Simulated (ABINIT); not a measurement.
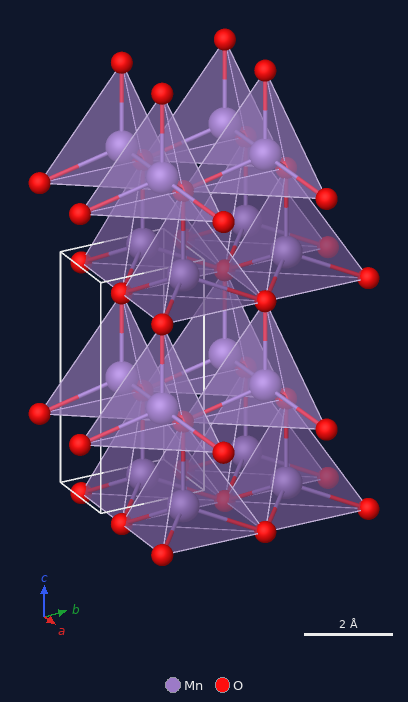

The structure (polyhedral view of the cell of the calculation, repeated 2 × 2 × 2, seen slightly off an axis; polyhedra are completed across the faces of the cell). An atom can appear more than once, as a periodic image.

# MnO: hubbard response calculation (part 1 of 4)

The run: hubbard response calculation of MnO (4 atoms in the cell). Method and program: Kohn-Sham DFT of a periodic cell, PBEsol, DFT+U, JTH PAW PBE v2.0, spin-polarised (ABINIT 10.8.3).

The structure derives from an entry of the Crystallography Open Database.

Input file:
```
ndtset 3

pp_dirpath "./"
pseudos "Mn.GGA_PBE-JTH.xml, O.GGA_PBE-JTH.xml"

acell 6.3715895744 6.3715895743 10.1771200442
rprim
     1.0000000000     0.0000000000     0.0000000000
    -0.5000000000     0.8660254038     0.0000000000
     0.0000000000     0.0000000000     1.0000000000
ntypat 2
znucl 25 8
natom 4
typat 1 1 2 2
xred
            2/3            1/3   0.5109600000
            1/3            2/3   0.0109600000
            2/3            1/3   0.8754700000
            1/3            2/3   0.3754700000

ecut 22.0
pawecutdg 44.0
pawxcdev 0

kptopt 2
ngkpt 4 4 2
nshiftk 1
shiftk 0.0 0.0 0.0

ixc -116133

nband 28
occopt 3
tsmear 0.00183747

nsppol 2
spinat
     0.0000000000     0.0000000000     4.0000000000
     0.0000000000     0.0000000000    -4.0000000000
     0.0000000000     0.0000000000     0.0000000000
     0.0000000000     0.0000000000     0.0000000000
nsym 1

usepawu 1
lpawu 2 -1
upawu 0.0 0.0 eV
jpawu 0.0 0.0 eV
dmatpuopt 1

nstep 120
diemac 1.0
tolvrs 1.0e-9

prteig 0
prtebands 0
prtden 0
prtwf 0

irdwfk 1
macro_uj 1
pawujat 1
pawujv1 -0.1 eV
pawujv2 0.05 eV
pawujv3 0.1 eV
```

File gs.abi:
```
pp_dirpath "./"
pseudos "Mn.GGA_PBE-JTH.xml, O.GGA_PBE-JTH.xml"

acell 6.3715895744 6.3715895743 10.1771200442
rprim
     1.0000000000     0.0000000000     0.0000000000
    -0.5000000000     0.8660254038     0.0000000000
     0.0000000000     0.0000000000     1.0000000000
ntypat 2
znucl 25 8
natom 4
typat 1 1 2 2
xred
            2/3            1/3   0.5109600000
            1/3            2/3   0.0109600000
            2/3            1/3   0.8754700000
            1/3            2/3   0.3754700000

ecut 22.0
pawecutdg 44.0
pawxcdev 0

kptopt 2
ngkpt 4 4 2
nshiftk 1
shiftk 0.0 0.0 0.0

ixc -116133

nband 28
occopt 3
tsmear 0.00183747

nsppol 2
spinat
     0.0000000000     0.0000000000     4.0000000000
     0.0000000000     0.0000000000    -4.0000000000
     0.0000000000     0.0000000000     0.0000000000
     0.0000000000     0.0000000000     0.0000000000
nsym 1

usepawu 1
lpawu 2 -1
upawu 0.0 0.0 eV
jpawu 0.0 0.0 eV
dmatpuopt 1

nstep 120
diemac 1.0
tolvrs 1.0e-9

prteig 0
prtebands 0
prtden 0
```

Launched with:
```bash
abinit gs.abi > log 2>&1
ln -s gso_WFK runi_DS1_WFK
ln -s gso_WFK runi_DS2_WFK
ln -s gso_WFK runi_DS3_WFK
abinit run.abi > log 2>&1
lruj runo_DS1_LRUJ.nc runo_DS2_LRUJ.nc runo_DS3_LRUJ.nc > lruj.log 2>&1
```

Log:
```
.Version 10.8.3 of ABINIT
 DATASET    1 : space group P1 (#  1); Bravais aP (primitive triclinic)
================================================================================
 Values of the parameters that define the memory need for DATASET  1.
     intxc =       0    ionmov =       0      iscf =      17    lmnmax =      18
     lnmax =       6     mgfft =      45  mpssoang =       3    mqgrid =    3039
     natom =       4  nloc_mem =       2    nspden =       2   nspinor =       1
    nsppol =       2      nsym =       1    n1xccc =       1    ntypat =       2
    occopt =       3   xclevel =       2
       mpw =        1772          nfft =       40500          nkpt =          20
 PAW method is used; the additional fine FFT grid is defined by:
   mgfftf=        64    nfftf =    102400
================================================================================
================================================================================

 DATASET    2 : space group P1 (#  1); Bravais aP (primitive triclinic)
================================================================================
 Values of the parameters that define the memory need for DATASET  2.
     intxc =       0    ionmov =       0      iscf =      17    lmnmax =      18
     lnmax =       6     mgfft =      45  mpssoang =       3    mqgrid =    3039
     natom =       4  nloc_mem =       2    nspden =       2   nspinor =       1
    nsppol =       2      nsym =       1    n1xccc =       1    ntypat =       2
    occopt =       3   xclevel =       2
       mpw =        1772          nfft =       40500          nkpt =          20
 PAW method is used; the additional fine FFT grid is defined by:
   mgfftf=        64    nfftf =    102400
================================================================================
================================================================================

 DATASET    3 : space group P1 (#  1); Bravais aP (primitive triclinic)
================================================================================
 Values of the parameters that define the memory need for DATASET  3.
     intxc =       0    ionmov =       0      iscf =      17    lmnmax =      18
     lnmax =       6     mgfft =      45  mpssoang =       3    mqgrid =    3039
     natom =       4  nloc_mem =       2    nspden =       2   nspinor =       1
    nsppol =       2      nsym =       1    n1xccc =       1    ntypat =       2
    occopt =       3   xclevel =       2
       mpw =        1772          nfft =       40500          nkpt =          20
 PAW method is used; the additional fine FFT grid is defined by:
   mgfftf=        64    nfftf =    102400
================================================================================
================================================================================

--------------------------------------------------------------------------------
------------- Echo of variables that govern the present computation ------------
--------------------------------------------------------------------------------
 -outvars: echo values of preprocessed input variables --------
            acell      6.3715895744E+00  6.3715895743E+00  1.0177120044E+01 Bohr
              amu      5.49380500E+01  1.59994000E+01
         atvshift1      -0.00367   -0.00367   -0.00367   -0.00367   -0.00367
                        -0.00367   -0.00367   -0.00367   -0.00367   -0.00367
                         0.00000    0.00000    0.00000    0.00000    0.00000
                         0.00000    0.00000    0.00000    0.00000    0.00000
                         0.00000    0.00000    0.00000    0.00000    0.00000
                         0.00000    0.00000    0.00000    0.00000    0.00000
                         0.00000    0.00000    0.00000    0.00000    0.00000
                         0.00000    0.00000    0.00000    0.00000    0.00000
         atvshift2       0.00184    0.00184    0.00184    0.00184    0.00184
                         0.00184    0.00184    0.00184    0.00184    0.00184
                         0.00000    0.00000    0.00000    0.00000    0.00000
                         0.00000    0.00000    0.00000    0.00000    0.00000
                         0.00000    0.00000    0.00000    0.00000    0.00000
                         0.00000    0.00000    0.00000    0.00000    0.00000
                         0.00000    0.00000    0.00000    0.00000    0.00000
                         0.00000    0.00000    0.00000    0.00000    0.00000
         atvshift3       0.00367    0.00367    0.00367    0.00367    0.00367
                         0.00367    0.00367    0.00367    0.00367    0.00367
                         0.00000    0.00000    0.00000    0.00000    0.00000
                         0.00000    0.00000    0.00000    0.00000    0.00000
                         0.00000    0.00000    0.00000    0.00000    0.00000
                         0.00000    0.00000    0.00000    0.00000    0.00000
                         0.00000    0.00000    0.00000    0.00000    0.00000
                         0.00000    0.00000    0.00000    0.00000    0.00000
           diemac      1.00000000E+00
           diemix      4.50000000E-01
        dmatpuopt           1
             ecut      2.20000000E+01 Hartree
           irdwfk           1
              ixc     -116133
           jdtset        1    2    3
           kptopt           2
         kptrlatt        4    0    0      0    4    0      0    0    2
          kptrlen      2.03542401E+01
            lpawu           2      -1
         macro_uj        1
            natom           4
            nband          28
        natvshift        5
           ndtset           3
            ngfft          30      30      45
          ngfftdg          40      40      64
             nkpt          20
           nspden           2
           nsppol           2
            nstep         120
             nsym           1
           ntypat           2
           occopt           3
        pawecutdg      4.40000000E+01 Hartree
           pawujv1    -3.6749322176E-03 Hartree
           pawujv2     1.8374661088E-03 Hartree
           pawujv3     3.6749322176E-03 Hartree
         pawxcdev           0
           prtden           0
        prtebands           0
           prteig           0
            prtwf           0
            rprim      1.0000000000E+00  0.0000000000E+00  0.0000000000E+00
                      -5.0000000000E-01  8.6602540380E-01  0.0000000000E+00
                       0.0000000000E+00  0.0000000000E+00  1.0000000000E+00
          spgroup           1
           spinat      0.0000000000E+00  0.0000000000E+00  4.0000000000E+00
                       0.0000000000E+00  0.0000000000E+00 -4.0000000000E+00
                       0.0000000000E+00  0.0000000000E+00  0.0000000000E+00
                       0.0000000000E+00  0.0000000000E+00  0.0000000000E+00
           tolvrs      1.00000000E-09
           tsmear      1.83747000E-03 Hartree
            typat      1  1  2  2
          usepawu           1
           useylm           1
           xangst      1.6858499989E+00  9.7332595066E-01  2.7517750781E+00
                       1.7639179422E-11  1.9466519013E+00  5.9025079960E-02
                       1.6858499989E+00  9.7332595066E-01  4.7148436818E+00
                       1.7639179422E-11  1.9466519013E+00  2.0220936836E+00
            xcart      3.1857947872E+00  1.8393194780E+00  5.2001012578E+00
                       3.3333218193E-11  3.6786389560E+00  1.1154123568E-01
                       3.1857947872E+00  1.8393194780E+00  8.9097632851E+00
                       3.3333218193E-11  3.6786389560E+00  3.8212032630E+00
             xred      6.6666666667E-01  3.3333333333E-01  5.1096000000E-01
                       3.3333333333E-01  6.6666666667E-01  1.0960000000E-02
                       6.6666666667E-01  3.3333333333E-01  8.7547000000E-01
                       3.3333333333E-01  6.6666666667E-01  3.7547000000E-01
            znucl       25.00000    8.00000

================================================================================

 chkinp: Checking input parameters for consistency, jdtset=   1.

 chkinp: Checking input parameters for consistency, jdtset=   2.

 chkinp: Checking input parameters for consistency, jdtset=   3.

================================================================================
== DATASET  1 ==================================================================

--- !DatasetInfo
iteration_state: {dtset: 1, }
dimensions: {natom: 4, nkpt: 20, mband: 28, nsppol: 2, nspinor: 1, nspden: 2, mpw: 1772, }
cutoff_energies: {ecut:  22.0, pawecutdg:  44.0, }
electrons: {nelect:   4.20000000E+01, charge:   0.00000000E+00, occopt:   3.00000000E+00, tsmear:   1.83747000E-03, }
meta: {optdriver: 0, ionmov: 0, optcell: 0, iscf: 17, paral_kgb: 0, }
...

 Real(R)+Recip(G) space primitive vectors, cartesian coordinates (Bohr,Bohr^-1):
 R(1)=  6.3715896  0.0000000  0.0000000  G(1)=  0.1569467  0.0906132  0.0000000
 R(2)= -3.1857948  5.5179584  0.0000000  G(2)=  0.0000000  0.1812264  0.0000000
 R(3)=  0.0000000  0.0000000 10.1771200  G(3)=  0.0000000  0.0000000  0.0982596
 Unit cell volume ucvol=  3.5780888E+02 bohr^3
 Angles (23,13,12)=  9.00000000E+01  9.00000000E+01  1.20000000E+02 degrees

 Coarse grid specifications (used for wave-functions):

 getcut: wavevector=  0.0000  0.0000  0.0000  ngfft=  30  30  45
         ecut(hartree)=     22.000   => boxcut(ratio)=   2.04763

 Fine grid specifications (used for densities):

 getcut: wavevector=  0.0000  0.0000  0.0000  ngfft=  40  40  64
         ecut(hartree)=     44.000   => boxcut(ratio)=   2.10243

--- Pseudopotential description ------------------------------------------------
- pspini: atom type   1  psp file is ./Mn.GGA_PBE-JTH.xml
 Pseudopotential format is: paw10
 basis_size (lnmax)=  6 (lmn_size= 18), orbitals=   0   0   1   1   2   2
 Spheres core radius: rc_sph= 2.11191681
 Shapefunction is SIN type: shapef(r)=[sin(pi*r/rshp)/(pi*r/rshp)]**2
 Radius for shape functions =  1.80270168
 Compensation charge density is not taken into account in XC energy/potential

- pspini: atom type   2  psp file is ./O.GGA_PBE-JTH.xml
 Pseudopotential format is: paw10
 basis_size (lnmax)=  4 (lmn_size=  8), orbitals=   0   0   1   1
 Spheres core radius: rc_sph= 1.41465230
 Shapefunction is SIN type: shapef(r)=[sin(pi*r/rshp)/(pi*r/rshp)]**2
 Radius for shape functions =  1.20231231
 Compensation charge density is not taken into account in XC energy/potential

   2.89237745E+03                                ecore*ucvol(ha*bohr**3)
--------------------------------------------------------------------------------

-inwffil : will read wavefunctions from disk file runi_DS1_WFK

 ******************************************
 DFT+U Method used: FLL
 ******************************************

================================================================================

--- !BeginCycle
iteration_state: {dtset: 1, }
solver: {iscf: 17, nstep: 120, nline: 4, wfoptalg: 10, }
tolerances: {tolvrs: 1.00E-09, }
...

     iter   Etot(hartree)      deltaE(h)  residm     nres2   difmagsph maxmagsph
 ETOT  1  -241.72326702656    -2.417E+02 2.790E-07 1.516E-02 4.099E+00 4.099E+00
 ETOT  2  -241.72342395918    -1.569E-04 1.522E-05 1.220E-01 2.127E-02 4.107E+00
 ETOT  3  -241.72323633510     1.876E-04 3.212E-05 1.016E-03 1.593E-02 4.094E+00
 ETOT  4  -241.72324526636    -8.931E-06 9.747E-06 4.549E-04 1.008E-03 4.094E+00
 ETOT  5  -241.72324474872     5.176E-07 2.343E-07 4.909E-05 6.830E-04 4.094E+00
 ETOT  6  -241.72324472904     1.968E-08 1.195E-07 9.207E-06 1.965E-04 4.093E+00
 ETOT  7  -241.72324472828     7.527E-10 1.301E-08 1.282E-06 4.311E-05 4.093E+00
 ETOT  8  -241.72324472683     1.452E-09 1.930E-08 3.737E-07 8.946E-05 4.094E+00
 ETOT  9  -241.72324472680     3.132E-11 3.175E-09 3.004E-08 2.896E-05 4.093E+00
 ETOT 10  -241.72324472687    -6.835E-11 2.196E-09 1.232E-08 1.562E-05 4.093E+00
 ETOT 11  -241.72324472687     0.000E+00 1.218E-09 4.683E-09 2.130E-06 4.093E+00
 ETOT 12  -241.72324472687     2.132E-12 5.598E-10 2.743E-10 2.762E-06 4.093E+00

 At SCF step   12       nres2   =  2.74E-10 < tolvrs=  1.00E-09 =>converged.

 Cartesian components of stress tensor (hartree/bohr^3)
  sigma(1 1)=  2.05159435E-04  sigma(3 2)= -7.83055331E-14
  sigma(2 2)=  2.05159434E-04  sigma(3 1)= -3.14888828E-11
  sigma(3 3)=  1.89048256E-04  sigma(2 1)= -8.83232910E-13

--- !ResultsGS
iteration_state: {dtset: 1, }
comment   : Summary of ground state results
lattice_vectors:
- [  6.3715896,   0.0000000,   0.0000000, ]
- [ -3.1857948,   5.5179584,   0.0000000, ]
- [  0.0000000,   0.0000000,  10.1771200, ]
lattice_lengths: [   6.37159,    6.37159,   10.17712, ]
lattice_angles: [ 90.000,  90.000, 120.000, ] # degrees, (23, 13, 12)
lattice_volume:   3.5780888E+02
convergence: {deltae:  2.132E-12, res2:  2.743E-10, residm:  5.598E-10, diffor: null, }
etotal    :  -2.41723245E+02
entropy   :   0.00000000E+00
fermie    :   1.92503017E-01
cartesian_stress_tensor: # hartree/bohr^3
- [  2.05159435E-04,  -8.83232910E-13,  -3.14888828E-11, ]
- [ -8.83232910E-13,   2.05159434E-04,  -7.83055331E-14, ]
- [ -3.14888828E-11,  -7.83055331E-14,   1.89048256E-04, ]
pressure_GPa:  -5.8780E+00
xred      :
- [  6.6667E-01,   3.3333E-01,   5.1096E-01, Mn]
- [  3.3333E-01,   6.6667E-01,   1.0960E-02, Mn]
- [  6.6667E-01,   3.3333E-01,   8.7547E-01,  O]
- [  3.3333E-01,   6.6667E-01,   3.7547E-01,  O]
cartesian_forces: # hartree/bohr
- [ -3.16654380E-10,  -7.83290826E-11,  -1.94355773E-03, ]
- [ -1.71508131E-10,   7.09648546E-11,  -1.85408594E-03, ]
- [  1.85027205E-10,   1.87943873E-11,   2.04705319E-03, ]
- [  3.03135305E-10,  -1.14301593E-11,   1.75059048E-03, ]
force_length_stats: {min:   1.75059048E-03, max:   2.04705319E-03, mean:   1.89882183E-03, }
...

 Integrated electronic and magnetization densities in atomic spheres:
 ------------------------------------------------------------------------------------------------------------
 Radius=ratsph(iatom), smearing ratsm=  0.0000. Diff(up-dn)=approximate z local magnetic moment.
    Atom    Radius    up_density   dn_density  Total(up+dn)  Diff(up-dn)
    1 Mn   2.11192     8.581462     4.487984     13.069446     4.093477
    2 Mn   2.11192     4.485935     8.578186     13.064121    -4.092251
    3  O   1.41465     2.218250     2.288255      4.506505    -0.070005
    4  O   1.41465     2.289470     2.216936      4.506406     0.072534
 ------------------------------------------------------------------------------------------------------------
  Sum:                17.575117    17.571362     35.146479     0.003755
 Total magnetization (from the atomic spheres):                0.003755
 Total magnetization (exact up - dn):                          0.002624

 ---------- DFT+U DATA ---------------------------------------------------

 ====== For Atom     1, occupations for correlated orbitals. lpawu =   2

 Atom   1. Occ. for lpawu and for spin  1 =   3.65850
 Atom   1. Occ. for lpawu and for spin  2 =   0.27573
 => On atom   1,  local Mag. for lpawu is       -3.382771

 == Occupation matrix for correlated orbitals:

 Occupation matrix for spin  1
     0.73498    0.00000    0.00000    0.00639   -0.00000
     0.00000    0.73724    0.00000   -0.00000    0.00639
     0.00000    0.00000    0.71406   -0.00000    0.00000
     0.00639   -0.00000   -0.00000    0.73724    0.00000
    -0.00000    0.00639    0.00000    0.00000    0.73498

 Occupation matrix for spin  2
     0.04757   -0.00000   -0.00000   -0.01521    0.00000
    -0.00000    0.04825    0.00000   -0.00000   -0.01521
    -0.00000    0.00000    0.08410   -0.00000    0.00000
    -0.01521   -0.00000   -0.00000    0.04825   -0.00000
     0.00000   -0.01521    0.00000   -0.00000    0.04757
```

Run time: the ABINIT run behind this (4 atoms in its input) needed 6.3 min (wall time) on one thread of Arm Neoverse V2. The host was shared with other jobs.
